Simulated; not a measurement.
# C₂H₇BFGaS: single points with varied inputs

How do the results and run time of C₂H₇BFGaS respond when the settings are drawn wide?

Computed with an electronic-structure code, Gaussian basis. Level: the settings change from run to run.

## 1. The relaxed structure

An earlier PBE0-D4 in a triple-zeta def2 set relaxation fixed the geometry.

SMILES `BS[C](C)(F)[GaH2]`, 13 atoms, charge 0, spin multiplicity 1.

Atoms are counted from 1 here; the program's logs count them from 0.

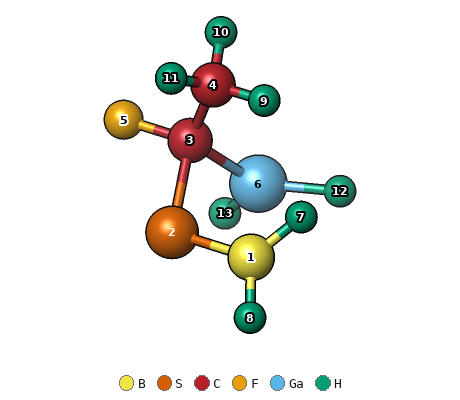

The geometry (boron yellow, sulfur orange, carbon red, fluorine amber, gallium blue, hydrogen teal); atoms are numbered from 1 in the order of the file.

## 2. PBE/def2-mTZVPP

Options: charge +1, multiplicity 2, a grid of angular degree 11, D4 dispersion, relativity set to scalar, high accuracy.

Contents of in.yaml:

```yaml
crystal:
  periodic: [false, false, false]
  atoms:
    - {symbol: B, position_ang: [0.355184, -1.904360, 0.762343]}
    - {symbol: S, position_ang: [1.461392, -0.576804, 0.401329]}
    - {symbol: C, position_ang: [0.442119, 0.764298, -0.387410]}
    - {symbol: C, position_ang: [-0.346581, 0.304083, -1.576404]}
    - {symbol: F, position_ang: [1.377339, 1.697857, -0.804204]}
    - {symbol: Ga, position_ang: [-0.387961, 1.209096, 1.380291]}
    - {symbol: H, position_ang: [-0.786371, -1.898263, 0.427180]}
    - {symbol: H, position_ang: [0.845568, -2.811345, 1.358987]}
    - {symbol: H, position_ang: [-1.070027, -0.458791, -1.290665]}
    - {symbol: H, position_ang: [-0.893788, 1.152679, -1.994430]}
    - {symbol: H, position_ang: [0.312665, -0.100726, -2.350297]}
    - {symbol: H, position_ang: [-1.680331, 0.415246, 1.765183]}
    - {symbol: H, position_ang: [0.370772, 2.207020, 2.308085]}
basis:
  gaussian: {orbitals: def2-mTZVPP, final_grid: {core_spheres: 5, valence_spheres: 4, degree: 11}}
total_charge: 1
magnetization: {spin_polarized: true, initial_magnetization: 1}
hamiltonian: {xc: {name: PBE}, dispersion: d4, pseudopotentials: {relativity: scalar}}
accuracy: high
output: {forces: true}
```

The run is started by

```
dft run in.yaml --threads 2 --pin off --events-out ev --progress --plain --max-ram 22528MiB --backend cpu
```

What it wrote (excerpt; [...] marks lines left out):

```text
Functional definition: PBE
  name "PBE"
  cite "Perdew, Burke & Ernzerhof, Phys. Rev. Lett. 77, 3865 (1996) doi:10.1103/PhysRevLett.77.3865"
  parent pbe
[...]
3854 factors; integrals over basis functions are off by at most 3.8e-8 eV
[...]
mean field -69207.64881493 eV, -2543.3341833193 hartree, gradient 5.3e-8 eV, S^2 0.751765; 3 other end points of the search recorded, 0 dependent functions left out
[...]
reference -69207.64882139 eV, -2543.3341835567 hartree; 40, 39 occupied and 139, 140 virtual orbitals, 3854 factors
Total energy: -69207.98364808 eV, -2543.3464882106 hartree
Relativity: scalar
Atom 0 at     0.355184    -1.904360     0.762343 Å, force    -0.586876    -0.768609     0.103880 eV/Å
Atom 1 at     1.461392    -0.576804     0.401329 Å, force     0.582513     0.878303     0.836767 eV/Å
Atom 2 at     0.442119     0.764298    -0.387410 Å, force     2.515451    -1.282274    -3.514653 eV/Å
Atom 3 at    -0.346581     0.304083    -1.576404 Å, force    -1.084607     0.661559     0.496392 eV/Å
Atom 4 at     1.377339     1.697857    -0.804204 Å, force    -0.804546     0.052502     0.808360 eV/Å
Atom 5 at    -0.387961     1.209096     1.380291 Å, force    -0.923029     0.471462     2.471480 eV/Å
Atom 6 at    -0.786371    -1.898263     0.427180 Å, force    -0.118452     0.154396     0.112803 eV/Å
Atom 7 at     0.845568    -2.811345     1.358987 Å, force     0.158987    -0.117635    -0.105060 eV/Å
Atom 8 at    -1.070027    -0.458791    -1.290665 Å, force    -0.231201    -0.217436     0.080680 eV/Å
Atom 9 at    -0.893788     1.152679    -1.994430 Å, force    -0.097438     0.221263    -0.128178 eV/Å
Atom 10 at     0.312665    -0.100726    -2.350297 Å, force     0.348127    -0.068400    -0.145680 eV/Å
Atom 11 at    -1.680331     0.415246     1.765183 Å, force     0.122859    -0.018979    -0.540108 eV/Å
Atom 12 at     0.370772     2.207020     2.308085 Å, force     0.118211     0.033849    -0.476683 eV/Å
Dipole moment:    -0.292259    -0.335693    -0.233327 e Å
```

It took 15 s on 2 threads of AMD EPYC 7R13, shared host; peak memory 0.93 GiB.

Largest force 4.508 eV/Å, ⟨S²⟩ 0.752.

## 3. wB97/def2-mTZVPP

This run has charge +1, multiplicity 2, restricted open-shell orbitals.

in.yaml: that of step 2 with these lines changed.

```diff
@@ -17,7 +17,6 @@
 basis:
-  gaussian: {orbitals: def2-mTZVPP, final_grid: {core_spheres: 5, valence_spheres: 4, degree: 11}}
+  gaussian: {orbitals: def2-mTZVPP}
 total_charge: 1
-magnetization: {spin_polarized: true, initial_magnetization: 1}
-hamiltonian: {xc: {name: PBE}, dispersion: d4, pseudopotentials: {relativity: scalar}}
-accuracy: high
+magnetization: {spin_polarized: false, initial_magnetization: 1}
+hamiltonian: {xc: {name: wB97}}
 output: {forces: true}
```

The command is unchanged.

What it wrote (excerpt; [...] marks lines left out):

```text
Functional definition: wB97
  name "wB97"
  cite "Chai & Head-Gordon, J. Chem. Phys. 128, 084106 (2008) doi:10.1063/1.2834918"
  cite "Becke, J. Chem. Phys. 107, 8554 (1997) doi:10.1063/1.475007"
[...]
  # The coefficients of nought are those of the uniform gas.
[...]
      + integral(e_c_pw_opposite_spin*poly(b97_u_opposite, 1, cos1, cos2, cos3, cos4))
1723 factors; their error is unknown
569 factors; integrals over basis functions are off by at most 1.8e-5 eV
[...]
mean field -68790.10527469 eV, -2527.9897412367 hartree, gradient 8.7e-5 eV, S^2 0.750000; 4 other end points of the search recorded, 0 dependent functions left out
[...]
reference -68790.10526191 eV, -2527.9897407671 hartree; 40, 39 occupied and 139, 140 virtual orbitals, 1723 factors
Total energy: -68790.10526191 eV, -2527.9897407671 hartree
[...]
Atom 3 at    -0.346581     0.304083    -1.576404 Å, force    -1.226423     0.561069     0.350819 eV/Å
Atom 4 at     1.377339     1.697857    -0.804204 Å, force    -1.395917    -0.457858     1.060956 eV/Å
Atom 5 at    -0.387961     1.209096     1.380291 Å, force    -0.960591     0.498749     2.978251 eV/Å
Atom 6 at    -0.786371    -1.898263     0.427180 Å, force     0.005478     0.125849     0.125989 eV/Å
Atom 7 at     0.845568    -2.811345     1.358987 Å, force     0.085144     0.059573    -0.184042 eV/Å
Atom 8 at    -1.070027    -0.458791    -1.290665 Å, force    -0.069036    -0.066853    -0.002029 eV/Å
Atom 9 at    -0.893788     1.152679    -1.994430 Å, force    -0.025719     0.030904    -0.140878 eV/Å
Atom 10 at     0.312665    -0.100726    -2.350297 Å, force     0.260409     0.116831     0.179765 eV/Å
Atom 11 at    -1.680331     0.415246     1.765183 Å, force     0.265346     0.081134    -0.608794 eV/Å
Atom 12 at     0.370772     2.207020     2.308085 Å, force     0.050537    -0.081762    -0.643507 eV/Å
Dipole moment:    -0.326726    -0.361951    -0.237126 e Å
```

Wall time 24 s (2 threads of AMD EPYC 7R13, shared host); peak memory 0.76 GiB.

Largest force 5.435 eV/Å.

## 4. HF/def2-mTZVPP

This run has multiplicity 3.

in.yaml: that of step 3 with these lines changed.

```diff
@@ -18,5 +18,4 @@
   gaussian: {orbitals: def2-mTZVPP}
-total_charge: 1
-magnetization: {spin_polarized: false, initial_magnetization: 1}
-hamiltonian: {xc: {name: wB97}}
+magnetization: {spin_polarized: true, initial_magnetization: 2}
+hamiltonian: {xc: {name: HF}}
 output: {forces: true}
```

Same command.

What it wrote (excerpt; [...] marks lines left out):

```text
Functional definition: HF
  name "HF"
  cite "Fock, Z. Phys. 61, 126 (1930) doi:10.1007/BF01340294"
  parent pbe
[...]
1644 factors; integrals over basis functions are off by at most 1.3e-3 eV
[...]
mean field -68698.06245485 eV, -2524.6072299966 hartree, gradient 2.7e-5 eV, S^2 2.030275; 5 other end points of the search recorded, 0 dependent functions left out
[...]
reference -68698.06245485 eV, -2524.6072299966 hartree; 41, 39 occupied and 138, 140 virtual orbitals, 1644 factors
Total energy: -68698.06245485 eV, -2524.6072299966 hartree
Atom 0 at     0.355184    -1.904360     0.762343 Å, force    -2.828031    -3.456861     1.092952 eV/Å
Atom 1 at     1.461392    -0.576804     0.401329 Å, force     2.538741     3.269573    -1.775269 eV/Å
Atom 2 at     0.442119     0.764298    -0.387410 Å, force     2.186827    -0.745864    -0.191926 eV/Å
Atom 3 at    -0.346581     0.304083    -1.576404 Å, force    -0.682032    -0.227223    -0.546678 eV/Å
Atom 4 at     1.377339     1.697857    -0.804204 Å, force    -0.689356    -0.250480     0.315202 eV/Å
Atom 5 at    -0.387961     1.209096     1.380291 Å, force    -1.133612     0.336063     1.122302 eV/Å
Atom 6 at    -0.786371    -1.898263     0.427180 Å, force     0.230634     0.185090    -0.083063 eV/Å
Atom 7 at     0.845568    -2.811345     1.358987 Å, force     0.141504     0.189870    -0.069740 eV/Å
Atom 8 at    -1.070027    -0.458791    -1.290665 Å, force     0.274490     0.239215    -0.117618 eV/Å
Atom 9 at    -0.893788     1.152679    -1.994430 Å, force     0.217985    -0.201507     0.120341 eV/Å
Atom 10 at     0.312665    -0.100726    -2.350297 Å, force    -0.224182     0.192330     0.268896 eV/Å
Atom 11 at    -1.680331     0.415246     1.765183 Å, force    -0.086495     0.369908    -0.060663 eV/Å
Atom 12 at     0.370772     2.207020     2.308085 Å, force     0.053525     0.099886    -0.074735 eV/Å
Dipole moment:    -0.146980     0.704714    -0.315010 e Å
```

Wall time 38 s (2 threads of AMD EPYC 7R13, shared host); peak memory 0.96 GiB.

Largest force 4.598 eV/Å, dipole 3.77 D, ⟨S²⟩ 2.030.

## 5. wB97X/aug-cc-pVDZ

This run has atoms shaken by 0.15 Å.

Contents of in.yaml:

```yaml
crystal:
  periodic: [false, false, false]
  atoms:
    - {symbol: B, position_ang: [0.508131, -1.593657, 0.780871]}
    - {symbol: S, position_ang: [1.504919, -0.636415, 0.335036]}
    - {symbol: C, position_ang: [0.262141, 0.774166, -0.366949]}
    - {symbol: C, position_ang: [-0.387514, 0.387523, -1.658286]}
    - {symbol: F, position_ang: [1.711647, 1.785867, -0.918671]}
    - {symbol: Ga, position_ang: [-0.389288, 1.070040, 1.215617]}
    - {symbol: H, position_ang: [-0.699931, -2.036488, 0.511591]}
    - {symbol: H, position_ang: [0.806261, -2.616928, 1.319488]}
    - {symbol: H, position_ang: [-0.969294, -0.427590, -1.228149]}
    - {symbol: H, position_ang: [-0.953676, 1.092290, -1.899451]}
    - {symbol: H, position_ang: [0.477507, -0.132838, -2.200981]}
    - {symbol: H, position_ang: [-1.857392, 0.256439, 1.423415]}
    - {symbol: H, position_ang: [0.163775, 2.205906, 2.116962]}
basis:
  gaussian: {orbitals: aug-cc-pVDZ}
hamiltonian: {xc: {name: wB97X}}
```

Same command.

What it wrote (excerpt; [...] marks lines left out):

```text
Functional definition: wB97X
  name "wB97X"
  cite "Chai & Head-Gordon, J. Chem. Phys. 128, 084106 (2008) doi:10.1063/1.2834918"
  cite "Becke, J. Chem. Phys. 107, 8554 (1997) doi:10.1063/1.475007"
[...]
  # The coefficients of nought are those of the uniform gas.
[...]
      + exact_x_lr(omega)
[...]
      + integral(e_c_pw_opposite_spin*poly(b97_u_opposite, 1, cos1, cos2, cos3, cos4))
2125 factors; their error is unknown
867 factors; integrals over basis functions are off by at most 6.4e-6 eV
[...]
mean field -68787.73830469 eV, -2527.9027566935 hartree, gradient 4.1e-5 eV, S^2 0.000000; 0 other end points of the search recorded, 0 dependent functions left out
reference -68787.73821850 eV, -2527.9027535264 hartree; 40, 40 occupied and 178, 178 virtual orbitals, 2125 factors
Total energy: -68787.73821850 eV, -2527.9027535264 hartree
```

It took 18 s on 2 threads of AMD EPYC 7R13, shared host; peak memory 1 GiB.

## 6. CCSD/def2-TZVP

Options: atoms shaken by 0.15 Å, high accuracy.

Contents of in.yaml:

```yaml
crystal:
  periodic: [false, false, false]
  atoms:
    - {symbol: B, position_ang: [0.278204, -1.766171, 0.718519]}
    - {symbol: S, position_ang: [1.630481, -0.778475, 0.192431]}
    - {symbol: C, position_ang: [0.482041, 0.891485, -0.377285]}
    - {symbol: C, position_ang: [-0.464193, 0.326849, -1.807160]}
    - {symbol: F, position_ang: [1.534683, 1.627586, -0.997114]}
    - {symbol: Ga, position_ang: [-0.303471, 1.393966, 1.608800]}
    - {symbol: H, position_ang: [-0.815178, -2.026397, 0.193621]}
    - {symbol: H, position_ang: [0.802527, -3.047108, 1.103869]}
    - {symbol: H, position_ang: [-1.272423, -0.375716, -1.319235]}
    - {symbol: H, position_ang: [-0.758358, 1.297612, -2.079246]}
    - {symbol: H, position_ang: [0.159471, -0.156867, -2.146533]}
    - {symbol: H, position_ang: [-1.880233, 0.324110, 1.517166]}
    - {symbol: H, position_ang: [0.255620, 2.175418, 2.367260]}
basis:
  gaussian: {orbitals: def2-TZVP}
hamiltonian: {xc: {name: HF}}
correlation: {method: ccsd}
accuracy: high
```

The run is started by

```
dft run in.yaml --threads 2 --pin off --events-out ev --progress --plain --max-ram 22528MiB --backend cuda --devices 0, --max-vram 18GiB
```

What it wrote (excerpt; [...] marks lines left out):

```text
Functional definition: HF
  name "HF"
  cite "Fock, Z. Phys. 61, 126 (1930) doi:10.1007/BF01340294"
  parent pbe
[...]
4612 factors; integrals over basis functions are off by at most 2.1e-8 eV
[...]
mean field -68695.83276081 eV, -2524.5252902519 hartree, gradient 2.1e-8 eV, S^2 0.000000; 0 other end points of the search recorded, 0 dependent functions left out
18 core orbitals not correlated: weight in the atoms' cores, before any rotation towards them, 1.000 or more for the frozen orbitals, at most 0.000 for the correlated occupied ones
reference -68695.83276081 eV, -2524.5252902519 hartree; 22, 22 occupied and 211, 211 virtual orbitals, 4612 factors
second order -29.95209804 eV of doubles, -0.00000000 eV of singles
cycle   1  -30.08402743 eV  change   -1.3e-1 eV  update   1.6e-1
[...]
cycle  26  -31.30639397 eV  change   -2.5e-9 eV  update   1.5e-9
Total energy: -68727.13915478 eV, -2525.6757790101 hartree
```

Run time: 9.5 s. Hardware: 1 × H100 (card shared with other runs) with 2 threads of AMD EPYC 7R13, shared host; peak host memory 1.9 GiB.

T1 0.017.

[end of part 1 of 2]
